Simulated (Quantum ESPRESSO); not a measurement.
## LiVS2 with spin–orbit coupling along several axes

Wanted: the anisotropy energy of LiVS2 and its cost.

Calculated with Quantum ESPRESSO 7.5; PBEsol; plane waves with PseudoDojo 0.4.1 SR PBEsol standard potentials, then spin–orbit coupling on the fully relativistic files of the same set.

## 1. Starting point

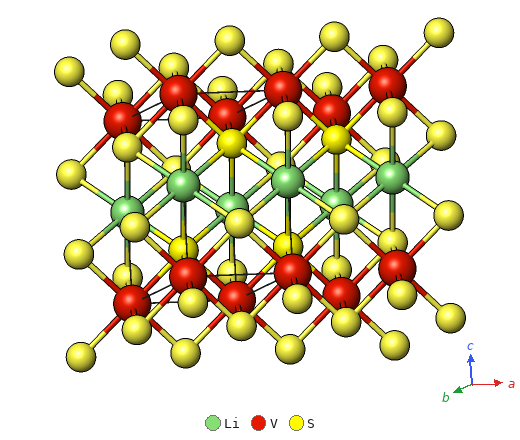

The starting structure, seen from a free direction (lithium green, vanadium red, sulfur yellow). 2×1×1 cells are drawn. Some periodic images of atoms are drawn too.

As a file:

```cif
data_structure
_symmetry_space_group_name_H-M 'P-3m1'
_symmetry_Int_Tables_number 164
_cell_length_a 3.3803
_cell_length_b 3.3803
_cell_length_c 6.1381
_cell_angle_alpha 90.000
_cell_angle_beta 90.000
_cell_angle_gamma 120.000
_cell_volume 60.74
loop_
_atom_site_label
_atom_site_type_symbol
_atom_site_symmetry_multiplicity
_atom_site_Wyckoff_symbol
_atom_site_fract_x
_atom_site_fract_y
_atom_site_fract_z
_atom_site_occupancy
Li1 Li 1 b 0.00000 0.00000 0.50000 1
V1 V 1 a 0.00000 0.00000 0.00000 1
S1 S 2 d 0.33333 0.66667 0.23500 1
```

The cell comes from the Crystallography Open Database.

## 2. Collinear run on scalar-relativistic files

The input, pw.in:

```
&CONTROL
  calculation = 'scf'
  prefix = 'pwscf'
  outdir = './tmp'
  pseudo_dir = './pseudo'
  disk_io = 'low'
/
&SYSTEM
  ibrav = 0
  celldm(1) = 8
  nat = 4
  ntyp = 3
  ecutwfc = 84
  nbnd = 23
  occupations = 'smearing'
  smearing = 'fd'
  degauss = 0.00734986
  nspin = 2
  starting_magnetization(1) = 0
  starting_magnetization(2) = 0.1538
  starting_magnetization(3) = 0
/
&ELECTRONS
  conv_thr = 8d-11
  electron_maxstep = 150
  mixing_beta = 0.3
/
ATOMIC_SPECIES
Li      6.9400 Li.upf
V      50.9415 V.upf
S      32.0600 S.upf
CELL_PARAMETERS alat
   0.7984801523841    0.0000000000000    0.0000000000000
  -0.3992400761920    0.6915040963793    0.0000000000000
   0.0000000000000    0.0000000000000    1.4499159906957
ATOMIC_POSITIONS crystal
Li      0.0000000000    0.0000000000    0.5000000000
V       0.0000000000    0.0000000000    0.0000000000
S       0.3333333333    0.6666666667    0.2350000000
S       0.6666666667    0.3333333333    0.7650000000
K_POINTS automatic
8 8 4 0 0 0
```

Launch:

```console
OMP_NUM_THREADS=1 mpirun -n 4 pw.x -nk 4 -in pw.in > pw.out
```

Numbers of over 12 decimals in the logs are rounded to 6 here.

The log of the run:

```text
Program PWSCF v.7.5 starts

     Message from routine setup:
     using ibrav=0 with symmetry is DISCOURAGED, use correct ibrav instead

     K-points division:     npool     =       4
     Subspace diagonalization in iterative solution of the eigenvalue problem:

     G-vector sticks info
     --------------------
     sticks:   dense  smooth     PW     G-vecs:    dense   smooth      PW
     Sum         955     955    271                42673    42673    6523

     Using Slab Decomposition

     bravais-lattice index     =            0
     lattice parameter (alat)  =       8.0000  a.u.
     unit-cell volume          =     409.8941 (a.u.)^3
     number of atoms/cell      =            4
     number of atomic types    =            3
     number of electrons       =        28.00
     number of Kohn-Sham states=           23
     kinetic-energy cutoff     =      84.0000  Ry
     charge density cutoff     =     336.0000  Ry
     scf convergence threshold =      8.0E-11
     mixing beta               =       0.3000
     number of iterations used =            8  plain     mixing
     Exchange-correlation= PBESOL
                           (   1   4  10   8   0   0   0)

     celldm(1)=   8.000000  celldm(2)=   0.000000  celldm(3)=   0.000000
     celldm(4)=   0.000000  celldm(5)=   0.000000  celldm(6)=   0.000000

     crystal axes: (cart. coord. in units of alat)
               a(1) = (   0.798480   0.000000   0.000000 )
               a(2) = (  -0.399240   0.691504   0.000000 )
               a(3) = (   0.000000   0.000000   1.449916 )

     reciprocal axes: (cart. coord. in units 2 pi/alat)
               b(1) = (  1.252379  0.723062 -0.000000 )
               b(2) = (  0.000000  1.446123  0.000000 )
               b(3) = (  0.000000 -0.000000  0.689695 )

     PseudoPot. # 1 for Li read from file:
     Li.upf
     Pseudo is Norm-conserving, Zval =  3.0
     Generated using ONCVPSP code by D. R. Hamann
     Using radial grid of 1944 points,  4 beta functions with:
                l(1) =   0
                l(2) =   0
                l(3) =   1
                l(4) =   1

     PseudoPot. # 2 for V  read from file:
     V.upf
     Pseudo is Norm-conserving + core correction, Zval = 13.0
     Generated using ONCVPSP code by D. R. Hamann
     Using radial grid of 1536 points,  6 beta functions with:
                l(1) =   0
                l(2) =   0
                l(3) =   1
                l(4) =   1
                l(5) =   2
                l(6) =   2

     PseudoPot. # 3 for S  read from file:
     S.upf
     Pseudo is Norm-conserving + core correction, Zval =  6.0
     Generated using ONCVPSP code by D. R. Hamann
     Using radial grid of 1146 points,  6 beta functions with:
                l(1) =   0
                l(2) =   0
                l(3) =   1
                l(4) =   1
                l(5) =   2
                l(6) =   2

     atomic species   valence    mass     pseudopotential
     Li                3.00     6.94000     Li( 1.00)
     V                13.00    50.94150     V ( 1.00)
     S                 6.00    32.06000     S ( 1.00)

     Starting magnetic structure
     atomic species   magnetization
     Li              0.000
     V               0.154
     S               0.000

     12 Sym. Ops., with inversion, found

   Cartesian axes

     site n.     atom                  positions (alat units)
         1        Li     tau(   1) = (   0.0000000   0.0000000   0.7249580  )
         2        V      tau(   2) = (   0.0000000   0.0000000   0.0000000  )
         3        S      tau(   3) = (  -0.0000000   0.4610027   0.3407303  )
         4        S      tau(   4) = (   0.3992401   0.2305014   1.1091857  )

     number of k points=    35  Fermi-Dirac smearing, width (Ry)=  0.0073
                       cart. coord. in units 2pi/alat
        k(    1) = (   0.0000000   0.0000000   0.0000000), wk =   0.0039062
        k(    2) = (   0.0000000   0.0000000   0.1724238), wk =   0.0078125
        k(    3) = (   0.0000000   0.0000000  -0.3448476), wk =   0.0039062
        k(    4) = (   0.0000000   0.1807654   0.0000000), wk =   0.0234375
        k(    5) = (   0.0000000   0.1807654   0.1724238), wk =   0.0234375
        [... 30 further k-points ...]

     Dense  grid:    42673 G-vectors     FFT dimensions: (  40,  40,  72)

     Generating pointlists ...
     new r_m :   0.2476 (alat units)  1.9804 (a.u.) for type    1
     new r_m :   0.2365 (alat units)  1.8917 (a.u.) for type    2
     new r_m :   0.2365 (alat units)  1.8917 (a.u.) for type    3

     Initial potential from superposition of free atoms

     starting charge      27.9942, renormalised to      28.0000
     Starting wfcs are   20 randomized atomic wfcs +    3 random wfcs

     Self-consistent Calculation

     iteration #  1     ecut=    84.00 Ry     beta= 0.30
     Davidson diagonalization with overlap
     ethr =  1.00E-02,  avg # of iterations =  5.7

     Threshold (ethr) on eigenvalues was too large:
     Diagonalizing with lowered threshold

     Davidson diagonalization with overlap
     ethr =  4.89E-04,  avg # of iterations =  3.0

     total energy              =    -206.12622561 Ry
     estimated scf accuracy    <       0.13847142 Ry

     total magnetization       =     1.45 Bohr mag/cell
     absolute magnetization    =     1.55 Bohr mag/cell

     iteration #  2     ecut=    84.00 Ry     beta= 0.30
     Davidson diagonalization with overlap
     ethr =  4.95E-04,  avg # of iterations =  2.2

     total energy              =    -206.13510761 Ry
     estimated scf accuracy    <       0.16267791 Ry

     total magnetization       =     1.71 Bohr mag/cell
     absolute magnetization    =     1.93 Bohr mag/cell

     iteration #  3     ecut=    84.00 Ry     beta= 0.30
     Davidson diagonalization with overlap
     ethr =  4.95E-04,  avg # of iterations =  1.2

     total energy              =    -206.15762213 Ry
     estimated scf accuracy    <       0.01822769 Ry

     total magnetization       =     1.58 Bohr mag/cell
     absolute magnetization    =     1.70 Bohr mag/cell

     [... further iterations left out ...]

     iteration # 13     ecut=    84.00 Ry     beta= 0.30
     Davidson diagonalization with overlap
     ethr =  8.51E-11,  avg # of iterations =  2.0

     total energy              =    -206.16066693 Ry
     estimated scf accuracy    <          2.2E-09 Ry

     total magnetization       =     1.76 Bohr mag/cell
     absolute magnetization    =     1.88 Bohr mag/cell

     iteration # 14     ecut=    84.00 Ry     beta= 0.30
     Davidson diagonalization with overlap
     ethr =  7.70E-12,  avg # of iterations =  2.3

     total energy              =    -206.16066693 Ry
     estimated scf accuracy    <          9.1E-10 Ry

     total magnetization       =     1.76 Bohr mag/cell
     absolute magnetization    =     1.88 Bohr mag/cell

     iteration # 15     ecut=    84.00 Ry     beta= 0.30
     Davidson diagonalization with overlap
     ethr =  3.26E-12,  avg # of iterations =  2.1

     total energy              =    -206.16066693 Ry
     estimated scf accuracy    <          2.7E-10 Ry

     total magnetization       =     1.76 Bohr mag/cell
     absolute magnetization    =     1.88 Bohr mag/cell

     iteration # 16     ecut=    84.00 Ry     beta= 0.30
     Davidson diagonalization with overlap
     ethr =  9.59E-13,  avg # of iterations =  2.1

     Magnetic moment per site  (integrated on atomic sphere of radius R)
     atom   1 (R=0.248)  charge=  2.3781  magn=  0.0055
     atom   2 (R=0.236)  charge= 10.8029  magn=  1.4667
     atom   3 (R=0.236)  charge=  4.2120  magn= -0.0130
     atom   4 (R=0.236)  charge=  4.2120  magn= -0.0130

     End of self-consistent calculation

     [... lines left out ...]
     the Fermi energy is     9.0285 ev

!    total energy              =    -206.16066693 Ry
     estimated scf accuracy    <          1.6E-11 Ry
     smearing contrib. (-TS)   =      -0.00792516 Ry
     internal energy E=F+TS    =    -206.15274177 Ry

     The total energy is F=E-TS. E is the sum of the following terms:
     one-electron contribution =    -104.46644989 Ry
     hartree contribution      =      61.11956305 Ry
     xc contribution           =     -38.71970673 Ry
     ewald contribution        =    -124.08614819 Ry

     total magnetization       =     1.76 Bohr mag/cell
     absolute magnetization    =     1.88 Bohr mag/cell

     convergence has been achieved in  16 iterations

=------------------------------------------------------------------------------=
   JOB DONE.
=------------------------------------------------------------------------------=
```

Elapsed: 34 s, on 4 MPI ranks of Intel Xeon 6975P-C (Granite Rapids), shared host; peak memory 0.52 GiB.

Spin moment in the atom's sphere by atom:

```tsv
atom	spin moment in the atom's sphere (μB)
Li1	0.01
V2	1.47
S3	-0.01
S4	-0.01
```

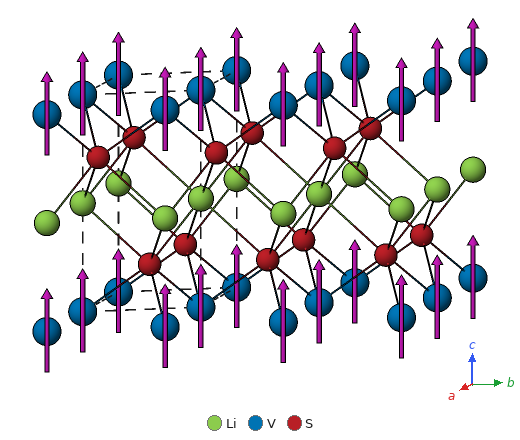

Spin moment in the atom's sphere as arrows, the longest 1.47 μB. Up and down stand for the sign. Arrows give size and sign along the axis of quantisation, drawn up and down the page. Bonds to atoms that aren't drawn are left out. 2×3×1 cells are drawn. Some periodic images of atoms are drawn too.

Numbers from this step:

| Property | Result |
| --- | --- |
| smearing term TS | 0.1078 eV |
| magnetization | 1.759 μB |
| absolute magnetization | 1.88 μB |
| final state | ferromagnetic |

## 3. One pass along [001] on 5×5×2

Each pass runs in a folder of its own that holds a copy of a collinear save from that input. The collinear spin density is turned to the axis, and its potential is diagonalised once with spin–orbit coupling on fully relativistic PseudoDojo files; the sums over occupied states, with the smearing term, are then compared.

The input, pass.in:

```
&CONTROL
  calculation = 'nscf'
  prefix = 'pwscf'
  outdir = './tmp'
  pseudo_dir = './pseudo_fr'
  disk_io = 'nowf'
/
&SYSTEM
  ibrav = 0
  celldm(1) = 8
  nat = 4
  ntyp = 3
  ecutwfc = 84
  nbnd = 44
  occupations = 'smearing'
  smearing = 'fd'
  degauss = 0.00734986
  noncolin = .true.
  lspinorb = .true.
  lforcet = .true.
  starting_magnetization(1) = 0
  angle1(1) = 0
  angle2(1) = 0
  starting_magnetization(2) = 0.1538
  angle1(2) = 0
  angle2(2) = 0
  starting_magnetization(3) = 0
  angle1(3) = 0
  angle2(3) = 0
/
&ELECTRONS
  conv_thr = 8d-11
  electron_maxstep = 150
  mixing_beta = 0.3
  startingpot = 'file'
  startingwfc = 'random'
  diago_thr_init = 1d-09
  diago_full_acc = .true.
/
ATOMIC_SPECIES
Li      6.9400 Li.upf
V      50.9415 V.upf
S      32.0600 S.upf
CELL_PARAMETERS alat
   0.7984801523841    0.0000000000000    0.0000000000000
  -0.3992400761920    0.6915040963793    0.0000000000000
   0.0000000000000    0.0000000000000    1.4499159906957
ATOMIC_POSITIONS crystal
Li      0.0000000000    0.0000000000    0.5000000000
V       0.0000000000    0.0000000000    0.0000000000
S       0.3333333333    0.6666666667    0.2350000000
S       0.6666666667    0.3333333333    0.7650000000
K_POINTS automatic
5 5 2 0 0 0
```

Launch:

```console
OMP_NUM_THREADS=1 mpirun -n 4 pw.x -nk 4 -in pass.in > pass.out
```

The log of the run:

```text
[banner, memory and clock lines left out]
Program PWSCF v.7.5 starts

     Fixed quantization axis for GGA:     0.000000    0.000000    1.000000
     Message from routine setup:
     using ibrav=0 with symmetry is DISCOURAGED, use correct ibrav instead

     bravais-lattice index     =            0
     lattice parameter (alat)  =       8.0000  a.u.
     unit-cell volume          =     409.8941 (a.u.)^3
     number of atoms/cell      =            4
     number of atomic types    =            3
     number of electrons       =        28.00
     number of Kohn-Sham states=           44
     kinetic-energy cutoff     =      84.0000  Ry
     charge density cutoff     =     336.0000  Ry
     Exchange-correlation= PBESOL
                           (   1   4  10   8   0   0   0)
     Noncollinear calculation with spin-orbit

     [... lines left out ...]
     PseudoPot. # 1 for Li read from file:
     Li.upf
     Pseudo is Norm-conserving, Zval =  3.0

     PseudoPot. # 2 for V  read from file:
     V.upf
     Pseudo is Norm-conserving + core correction, Zval = 13.0

     PseudoPot. # 3 for S  read from file:
     S.upf
     Pseudo is Norm-conserving + core correction, Zval =  6.0

     atomic species   valence    mass     pseudopotential
     Li                3.00     6.94000     Li( 1.00)
     V                13.00    50.94150     V ( 1.00)
     S                 6.00    32.06000     S ( 1.00)

     12 Sym. Ops., with inversion, found

   Cartesian axes

     site n.     atom                  positions (alat units)
         1        Li     tau(   1) = (   0.0000000   0.0000000   0.7249580  )
         2        V      tau(   2) = (   0.0000000   0.0000000   0.0000000  )
         3        S      tau(   3) = (  -0.0000000   0.4610027   0.3407303  )
         4        S      tau(   4) = (   0.3992401   0.2305014   1.1091857  )

     number of k points=    10  Fermi-Dirac smearing, width (Ry)=  0.0073

     Dense  grid:    42673 G-vectors     FFT dimensions: (  40,  40,  72)

     Generating pointlists ...
     new r_m :   0.2476 (alat units)  1.9804 (a.u.) for type    1
     new r_m :   0.2365 (alat units)  1.8917 (a.u.) for type    2
     new r_m :   0.2365 (alat units)  1.8917 (a.u.) for type    3
     Message from routine read_rhog:
     some spin components not found

 -----------
Spin angles Theta, Phi (degree) =   0.0000  0.0000
 -----------

     The potential is recalculated from file :
     [... lines left out ...]
     Starting wfcs are random

     Band Structure Calculation
     Davidson diagonalization with overlap

     ethr =  1.00E-09,  avg # of iterations = 53.8

     End of band structure calculation

------
 eband, Ef (eV) =   -296.683068        9.032568
------
     [... lines left out ...]
     the Fermi energy is     9.0326 ev
     (compare with:     9.0285 eV, computed in scf)
```

It took 17 s on 4 MPI ranks; peak memory 0.49 GiB; 68 s of CPU time.

## 4. One pass along [100] on 5×5×2

Changes to pass.in since step 3:

```diff
@@ -21,9 +21,9 @@
   starting_magnetization(1) = 0
-  angle1(1) = 0
+  angle1(1) = 90
   angle2(1) = 0
   starting_magnetization(2) = 0.1538
-  angle1(2) = 0
+  angle1(2) = 90
   angle2(2) = 0
   starting_magnetization(3) = 0
-  angle1(3) = 0
+  angle1(3) = 90
   angle2(3) = 0
```

The log of the run:

```text
     [... lines left out ...]
Program PWSCF v.7.5 starts
     [... lines left out ...]
     number of atoms/cell      =            4
     [... lines left out ...]
     number of electrons       =        28.00
     number of Kohn-Sham states=           44
     kinetic-energy cutoff     =      84.0000  Ry
     charge density cutoff     =     336.0000  Ry
     [... lines left out ...]
     Noncollinear calculation with spin-orbit
     [... lines left out ...]
      4 Sym. Ops., with inversion, found
     [... lines left out ...]
     number of k points=    18  Fermi-Dirac smearing, width (Ry)=  0.0073
     [... lines left out ...]
Spin angles Theta, Phi (degree) =  90.0000  0.0000
     [... lines left out ...]
 eband, Ef (eV) =   -296.682749        9.032745
     [... lines left out ...]
     the Fermi energy is     9.0327 ev
     (compare with:     9.0285 eV, computed in scf)
```

Run time: 29 s. Hardware: 4 MPI ranks; peak memory 0.5 GiB; 1.9 min of CPU time.

## 5. One pass along [210] on 5×5×2

Changes to pass.in since step 4:

```diff
@@ -22,9 +22,9 @@
   angle1(1) = 90
-  angle2(1) = 0
+  angle2(1) = 30
   starting_magnetization(2) = 0.1538
   angle1(2) = 90
-  angle2(2) = 0
+  angle2(2) = 30
   starting_magnetization(3) = 0
   angle1(3) = 90
-  angle2(3) = 0
+  angle2(3) = 30
 /
```

The log of the run:

```text
     [... lines left out ...]
Program PWSCF v.7.5 starts
     [... lines left out ...]
     number of atoms/cell      =            4
     [... lines left out ...]
     number of electrons       =        28.00
     number of Kohn-Sham states=           44
     kinetic-energy cutoff     =      84.0000  Ry
     charge density cutoff     =     336.0000  Ry
     [... lines left out ...]
     Noncollinear calculation with spin-orbit
     [... lines left out ...]
      4 Sym. Ops., with inversion, found
     [... lines left out ...]
     number of k points=    18  Fermi-Dirac smearing, width (Ry)=  0.0073
     [... lines left out ...]
Spin angles Theta, Phi (degree) =  90.0000 30.0000
     [... lines left out ...]
 eband, Ef (eV) =   -296.682749        9.032745
     [... lines left out ...]
     the Fermi energy is     9.0327 ev
     (compare with:     9.0285 eV, computed in scf)
```

Wall time 29 s (4 MPI ranks); peak memory 0.5 GiB.

## 6. One pass along [001] on 8×8×4

Changes to pass.in since step 5:

```diff
@@ -21,10 +21,10 @@
   starting_magnetization(1) = 0
-  angle1(1) = 90
-  angle2(1) = 30
+  angle1(1) = 0
+  angle2(1) = 0
   starting_magnetization(2) = 0.1538
-  angle1(2) = 90
-  angle2(2) = 30
+  angle1(2) = 0
+  angle2(2) = 0
   starting_magnetization(3) = 0
-  angle1(3) = 90
-  angle2(3) = 30
+  angle1(3) = 0
+  angle2(3) = 0
 /
@@ -53,2 +53,2 @@
 K_POINTS automatic
-5 5 2 0 0 0
+8 8 4 0 0 0
```

The log of the run:

```text
     [... lines left out ...]
Program PWSCF v.7.5 starts
     [... lines left out ...]
     number of atoms/cell      =            4
     [... lines left out ...]
     number of electrons       =        28.00
     number of Kohn-Sham states=           44
     kinetic-energy cutoff     =      84.0000  Ry
     charge density cutoff     =     336.0000  Ry
     [... lines left out ...]
     Noncollinear calculation with spin-orbit
     [... lines left out ...]
     12 Sym. Ops., with inversion, found
     [... lines left out ...]
     number of k points=    35  Fermi-Dirac smearing, width (Ry)=  0.0073
     [... lines left out ...]
Spin angles Theta, Phi (degree) =   0.0000  0.0000
     [... lines left out ...]
 eband, Ef (eV) =   -296.689020        9.037035
     [... lines left out ...]
     the Fermi energy is     9.0370 ev
     (compare with:     9.0285 eV, computed in scf)
```

The job ended after 55 s (4 MPI ranks; peak memory 0.5 GiB; 3.6 min of CPU time).

[end of part 1 of 2]

[Logs and program files are shortened in this print: banners, set-up blocks, solver, clock and traceback lines can be left out without a mark of their own.]

[Logs are printed without paths, hosts, clocks, repeated set-up lines and the standing remarks that a program may print on its own settings, such as how far it seeks lower states.]

[Hosts, paths, dates, database ids (printed as entryN), source tags and the programs' standing remarks are cut or masked in the printed files.]

[Where a cell is said to come from a database of computed structures, the database is the Materials Project.]
